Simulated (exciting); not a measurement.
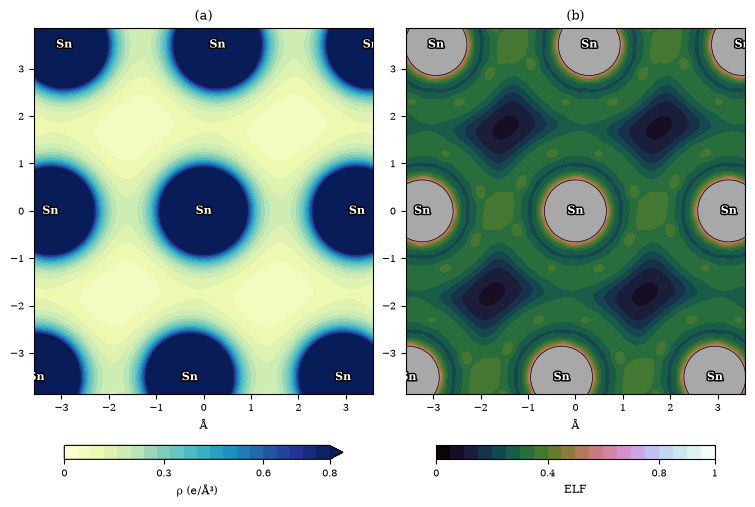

*Sn. (a) electron density; (b) electron localisation function on the (011̄) plane of the conventional cell. Grey discs cover the atomic cores in the ELF map.*

Space group P-1; a structure from a database of computed crystals, not necessarily the ambient phase.

Computed with Kohn-Sham DFT of a periodic cell, PBEsol, all-electron LAPW+lo, shipped species files in exciting sodium.

The calculation treats all electrons.

Input

```
<input>
  <title>Sn</title>
  <structure speciespath="./" tshift="false">
    <crystal scale="1">
      <basevect>-3.149114844073 3.227250635162 4.124898304436</basevect>
      <basevect>3.389926366895 -3.512855829199 4.519569381907</basevect>
      <basevect>3.200654421814 3.562972821113 -4.341763709135</basevect>
    </crystal>
    <species speciesfile="Sn.xml" rmt="2.3">
      <atom coord="0.000000000000 0.000000000000 0.000000000000"/>
    </species>
  </structure>
  <groundstate do="fromscratch" ngridk="10 9 10" rgkmax="9" gmaxvr="14" lmaxapw="10" lmaxmat="10" lmaxvr="8" xctype="GGA_PBE_SOL" stype="Fermi Dirac" swidth="0.00183747" nempty="8" ValenceRelativity="iora*" epsengy="1e-05" epspot="1e-05" maxscl="60" tforce="true" outputlevel="normal"/>
  <properties>
    <chargedensityplot>
      <plot3d>
        <box grid="17 18 18">
          <origin coord="0 0 0"/>
          <point coord="1 0 0"/>
          <point coord="0 1 0"/>
          <point coord="0 0 1"/>
        </box>
      </plot3d>
    </chargedensityplot>
    <elfplot>
      <plot3d>
        <box grid="17 18 18">
          <origin coord="0 0 0"/>
          <point coord="1 0 0"/>
          <point coord="0 1 0"/>
          <point coord="0 0 1"/>
        </box>
      </plot3d>
    </elfplot>
    <exccplot>
      <plot3d>
        <box grid="17 18 18">
          <origin coord="0 0 0"/>
          <point coord="1 0 0"/>
          <point coord="0 1 0"/>
          <point coord="0 0 1"/>
        </box>
      </plot3d>
    </exccplot>
  </properties>
</input>
```

Run with:

```sh
OMP_NUM_THREADS=1 exciting_smp
```

Below, planes, directions and counts refer to the conventional cell (a = 3.23 Å, b = 3.39 Å, c = 3.42 Å, α = 95.55°, β = 114.67°, γ = 116.51°).

Describe what can be read from this map.

Answer. The section cuts through Sn sites.
Sn–Sn (3.23 Å): the density is about 0.17 e/Å³ at the midpoint; the ELF is about 0.35 at the midpoint (no shared electron pair shows on this line).
Between the atoms the lowest density in this plane is 0.05 e/Å³.

Timing: the PBEsol single point behind this took 2.9 min of wall time on one thread of Intel Xeon 6975P-C (Granite Rapids). The host was shared with other jobs.
